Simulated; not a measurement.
# GdMg₂: magnetic order against temperature

GdMg₂ (space group Fd3̄m, No. 227), with a = 8.550 Å. Classical Heisenberg spins (432 of them), simulated by Monte Carlo with exchange couplings computed with PBEsol with a Hubbard term (U − J = 6.0 eV on Gd, a chosen value on which the result depends).

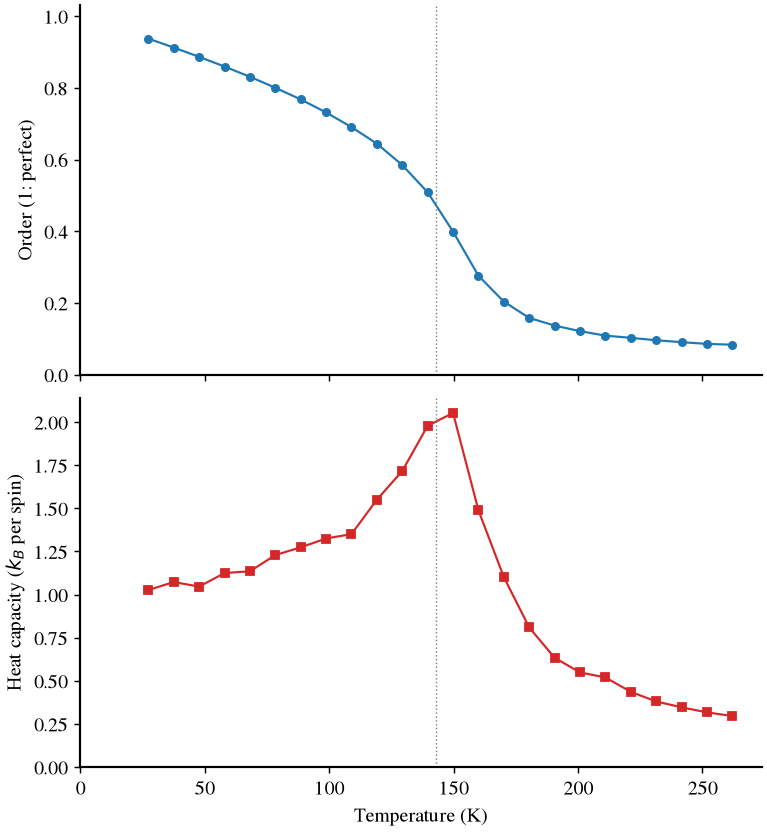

The heat capacity peaks near 143 K, where the ferromagnetic order breaks down; the grid of temperatures makes this uncertain by some 10 K. Mean-field theory with the same couplings puts the transition at 234 K, about 60 % higher, because it leaves out the fluctuations of neighbouring spins. Couplings and temperature belong to the order that was computed; the real material may order differently. Above the peak a little order remains because the simulated piece of crystal is finite, and the scatter of the points is statistical. Towards low temperature the heat capacity tends to one k_B per spin, not to zero: the spins are classical vectors.

Cost of the run (SCF, exchange couplings and bands, from a saved state, PBEsol+U, spin-polarised, GdMg2, 6 atoms, k-mesh 8×8×8, cutoff 420 eV): 11 min of wall time on 4 threads of Arm Neoverse V1, shared host. The earlier runs whose files it reads are not counted.
